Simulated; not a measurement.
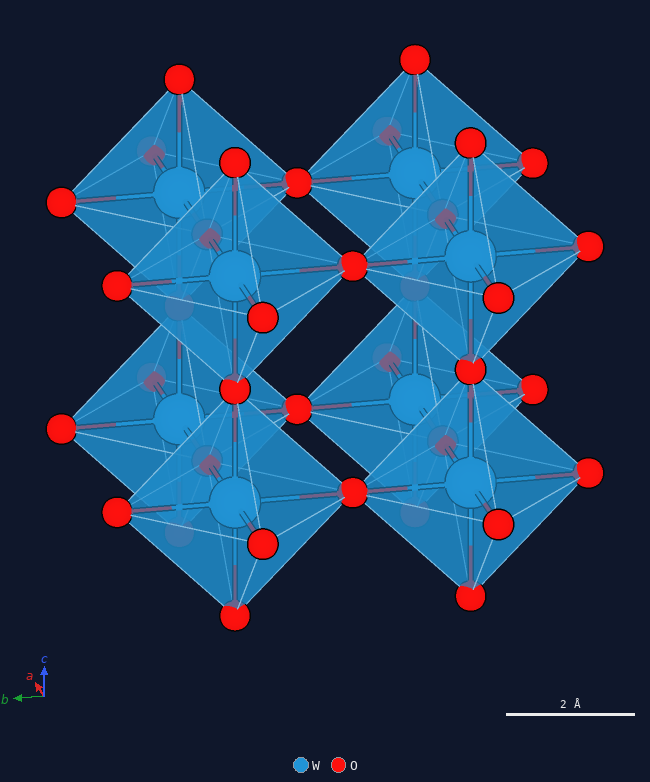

The structure (polyhedral view of the cell of the calculation, seen at an oblique angle; polyhedra are completed across the faces of the cell).

## WO$_{3}$ (charge −0.2): single-point calculation

The run: single-point calculation of WO$_{3}$ (4 atoms in the cell, total charge −0.2). Method and program: DFT PBE+U, scalar-relativistic, plane waves, PAW, Ueff = 6.2 eV on W d, no spin polarisation.

The structure derives from a Materials Project entry.

Input file:
```yaml
crystal:
  lattice:
    - [3.80620475, 0.0, 0.0]
    - [0.0, 3.80620475, 0.0]
    - [0.0, 0.0, 3.80620475]
  atoms:
    - { symbol: W, position: [0.0, 0.0, 0.0] }
    - { symbol: O, position: [0.0, 0.0, 0.5] }
    - { symbol: O, position: [0.0, 0.5, 0.0] }
    - { symbol: O, position: [0.5, 0.0, 0.0] }
total_charge: -0.2
basis:
  ecutwfc: 420
  fft_grid_basis: typed
kpoints:
  mp_grid: { grid: [8, 8, 8] }
hamiltonian:
  xc: pbe
  hubbard: { sites: [{ species: W, l: d, u_eff: 6.2 }] }
scf:
  occupations: { method: gaussian, width: 0.05 }
output:
  forces: true
  stress: true
  eigenvalues: true
  bader: true
  write_density: true
  volumetric_format: npy
```

Launch command:
```bash
dft run input.yaml --threads 1 --pin off --max-ram 2560MiB --backend cpu --events-out ev --progress --plain --runs-dir out
```

The program's output:
```
W: projections on atomic orbitals take those of the free atom [Kr 4d10 4f14] 5s2 5p6 5d4 6s2, of charge +0.00 (hamiltonian.pseudopotentials.projection_atoms); the dataset's partial waves leave at most 6.5e-5 of an orbital's norm unspanned inside its sphere
O: projections on atomic orbitals take those of the free atom [He] 2s2 2p4, of charge +0.00 (hamiltonian.pseudopotentials.projection_atoms); the dataset's partial waves leave at most 1.9e-8 of an orbital's norm unspanned inside its sphere
Engine: dft, aarch64-unknown-linux-gnu
Pseudopotentials: kind: paw
Pseudopotential: W, paw, valence charge 14, recommended cutoff 420 eV (normal), W.paw
Pseudopotential: O, paw, valence charge 6, recommended cutoff 420 eV (normal), O.paw
Functional definition: PBE
  parameter kappa = 0.804
  parameter beta = 0.06672455060314922
  exchange = pbe_x(kappa = kappa, mu = beta*pi^2/3)
  correlation = pbe_c(beta = beta)
Crystal: 4 atoms, lattice volume = 55.141 Å³
Basis set: ecut = 420 eV, 1045 PW (Γ), exchange–correlation on 54×54×54 points (8 copies of the dense FFT grid, shifted against one another)
Bands: 21, of which v1, the nominal top of the filled ones, is band 16 counted from 1 (15 counted from 0)
Symmetry: 48 space group operations
Space group: Pm-3m (ITA 221), of the structure as read, at distance tolerance 3.8e-5 Å
k-points: 35 of 512
Non-local potential: W, projectors of the file, l = 0: 3, l = 1: 2, l = 2: 2, l = 3: 1
Non-local potential: O, projectors of the file, l = 0: 2, l = 1: 2, l = 2: 1
PAW form: soft (Blöchl's): semilocal exchange-correlation on the pseudo side does not see the compensation charge
PAW one-centre angular grid: W, 590 points (default); XC on 64 Gauss nodes
PAW one-centre angular grid: O, 110 points (default); XC on 64 Gauss nodes
Initial density: superposition of atomic densities (chi_scale 0.1, normalization cell, long waves of neutral atoms scaled as one to the charged cell's electrons under a Hubbard term (reshape's long-wave potential 0.00 eV rms, cloud 2.28 Å wide))
Initial wavefunctions: pseudopotential atomic-orbital guess
Functional: x = pbe(κ = 0.804, μ = 0.2195149727645171), c = pbe(β = 0.06672455060314922)
SCF iter   1: F=—  HF=-12081.963053 eV  |F-HF|=—  |Δ(HF+E_count)|=         —  Δρ=1.33e-1  dr2=1.02e1  ethr=3.10e-3  ⟨swp⟩=6.1  Hψ=3531  notcnv=0
preconditioner: auto → LDOS  [metal: Δε(μ)=0.028 eV  Ē_g=13.849 eV  σ=0.050 eV  W_gap=0.29  n_scr=18 (ndim 8)  ℏωp=24.6 eV  f_vac=0.117  D(μ)=2.73/eV (n_scr^D=26)  β→1.0]
SCF iter   2: F=—  HF=-12080.898376 eV  |F-HF|=—  |Δ(HF+E_count)|=    1.06e0  Δρ=1.35e-1  dr2=5.42e0  ethr=3.10e-3  ⟨swp⟩=3.7  Hψ=2082  notcnv=0  defer=26
SCF iter   3: F=—  HF=-12079.661034 eV  |F-HF|=—  |Δ(HF+E_count)|=    1.24e0  Δρ=3.20e-2  dr2=4.90e-1  ethr=3.10e-3  ⟨swp⟩=2.6  Hψ=1572  notcnv=0  defer=26
SCF iter   4: F=—  HF=-12079.567424 eV  |F-HF|=—  |Δ(HF+E_count)|=   9.36e-2  Δρ=1.12e-2  dr2=2.28e-2  ethr=1.52e-3  ⟨swp⟩=2.2  Hψ=1170  notcnv=0  defer=26
SCF iter   5: F=—  HF=-12079.590619 eV  |F-HF|=—  |Δ(HF+E_count)|=   2.32e-2  Δρ=4.10e-3  dr2=3.24e-3  ethr=7.10e-5  ⟨swp⟩=3.0  Hψ=1374  notcnv=0  defer=26
SCF iter   6: F=—  HF=-12079.593255 eV  |F-HF|=—  |Δ(HF+E_count)|=   2.64e-3  Δρ=1.65e-3  dr2=9.01e-4  ethr=1.01e-5  ⟨swp⟩=2.0  Hψ=1229  notcnv=0  defer=26
SCF iter   7: F=—  HF=-12079.593520 eV  |F-HF|=—  |Δ(HF+E_count)|=   2.64e-4  Δρ=4.90e-4  dr2=4.93e-5  ethr=2.80e-6  ⟨swp⟩=2.8  Hψ=1214  notcnv=0  defer=26
SCF iter   8: F=—  HF=-12079.593557 eV  |F-HF|=—  |Δ(HF+E_count)|=   3.71e-5  Δρ=1.89e-4  dr2=6.49e-6  ethr=1.53e-7  ⟨swp⟩=2.1  Hψ=1191  notcnv=0  defer=25
SCF iter   9: F=—  HF=-12079.593567 eV  |F-HF|=—  |Δ(HF+E_count)|=   1.04e-5  Δρ=3.73e-5  dr2=1.48e-7  ethr=2.01e-8  ⟨swp⟩=2.4  Hψ=1197  notcnv=0  defer=25
SCF iter  10: F=-12079.593568 eV  HF=-12079.593568 eV  |F-HF|=5.12e-8  |Δ(HF+E_count)|=   9.54e-7  Δρ=8.11e-6  dr2=4.78e-9  ethr=3.11e-10  ⟨swp⟩=9.4  Hψ=3453  notcnv=0
SCF 1 converged in 10 iterations: F = -12079.593568 eV  dr2 = 4.78e-9
  greatest PAW one-centre occupation: 1.000 electrons in one spin orbital (limit 2), on the W atom at site 0 (counted from 0), in its partial waves of l = 0
```

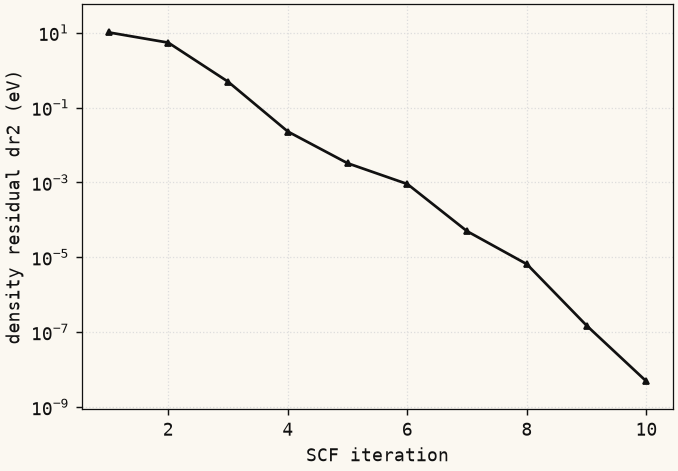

Convergence of the self-consistent field: density residual dr2 against the SCF iteration. The residual falls at every step.

```
SCF converged after 10 iterations
Free energy (F): -12079.593568 eV
Harris-Foulkes:  -12079.593568 eV  (|F-HF|=5.12e-8)
Internal energy: -12079.590395 eV  (E = F + TS)
E sigma→0 (E₀):  -12079.591982 eV
Entropy (-TS):   -0.003173 eV (-0.793 meV/atom)
Fermi energy:    8.150358 eV
--- Per-component energies (eV) ---
  E_band       = -342.551684
  E_kinetic    = 975.235055
  E_local      = -2725.573183  (includes V_loc(G=0)·N_el)
  E_nonlocal   = 141.070673
  E_hartree    = 1007.431000
  E_xc         = -487.708562
  E_vxc        = -520.156334  (∫ρ·V_xc dr)
  E_hubbard    = 7.142584  (on-site DFT+U / exact-exchange correction)
  E_vhub       = 3.110080  (the Hubbard potential's part of the band-sum identity)
  E_paw        = -9036.147618  (= ΣΔE_a)
  E_vpaw       = -231.107275  (= ΣTr[D̂ρ^β])
  E_aug_tail   = 0.007494  (compensation charges beyond the density's cutoff)
  E_ewald      = -1961.047836
  E_smearing   = -0.003173  (= −TS)
  E_closure    = 0.000000  (closes the sum)
  E_deformation_potential = -2.840889  (in the stress; not in F)
  Σ components = -12079.593568   (vs F -12079.593568, Δ=0.00e0)
--- Forces (eV/Å), atoms counted from 1 ---
  atom   1  W     -0.00000000    -0.00000000     0.00000000
  atom   2  O      0.00000000    -0.00000000     0.00000000
  atom   3  O     -0.00000000    -0.00000000     0.00000000
  atom   4  O      0.00000000     0.00000000     0.00000000
  max |Σ_I F_I| component: 1.45e-29 eV/Å
--- Stress (GPa, compression-positive) ---
        4.851181       0.000000       0.000000
       -0.000000       4.851181       0.000000
        0.000000       0.000000       4.851181
  P = ⅓ Tr σ = 4.8512 GPa (48.512 kbar)
--- Band table (eV; the first three rows and the last of 35) ---
  k-point 0: bands = ["-68.9096", "-33.0904", "-33.0904", "-33.0904", "-12.1465", "-11.1414", "-11.1414", "3.1717", "3.1717", "3.1717", "5.1566", "5.1566", "5.1566", "5.2870", "5.2870", "5.2870", "7.5278", "7.5278", "7.5278", "12.1532", "12.1532"]
  k-point 1: bands = ["-68.9096", "-33.1006", "-33.0899", "-33.0899", "-12.0676", "-11.1386", "-11.0433", "2.6765", "3.1660", "3.1660", "4.7602", "4.7602", "4.8062", "5.1090", "5.2495", "5.2495", "7.5356", "8.1565", "8.1565", "12.1576", "12.8571"]
  k-point 2: bands = ["-68.9091", "-33.1252", "-33.0887", "-33.0887", "-11.9152", "-11.1319", "-10.7328", "1.3181", "3.1382", "3.1382", "4.1143", "4.1143", "4.2351", "4.9985", "5.2527", "5.2527", "7.5545", "9.3207", "9.3207", "12.1684", "13.6172"]
  k-point 34: bands = ["-68.9090", "-33.1528", "-33.1528", "-33.1528", "-10.0266", "-10.0266", "-10.0266", "-0.6039", "-0.6039", "-0.3486", "1.1678", "1.1678", "1.1678", "6.3537", "6.3537", "6.3537", "12.0572", "12.0572", "12.0572", "15.1169", "19.1138"]
Occupation matrices written to [file]
--- Bader charges: 4 sites ---
  site symbol  charge [e]  shift [e]
     0      W      3.1538     0.0069
     1      O     -1.1179     0.0023
     2      O     -1.1179     0.0023
     3      O     -1.1179     0.0023
  estimated error of the sums over rays = 1.8e-4 e
```

Key numbers:

- outcome: converged
- space group (tolerance 0.01 Å): Pm-3m (221)
- electrons treated: 32.200
- free energy: −12079.5936 eV
- Fermi energy: 8.150 eV
- gap on the k-point mesh: none (metallic)
- pressure: 4.85 GPa
- largest force (length of the vector): under 0.001 eV/Å
- hardware: 1 thread of Arm Neoverse V1, 24 GiB of memory available, shared host
- wall time: 43 s
- peak memory: 0.34 GiB

Spin–orbit coupling is left out, which matters for W.
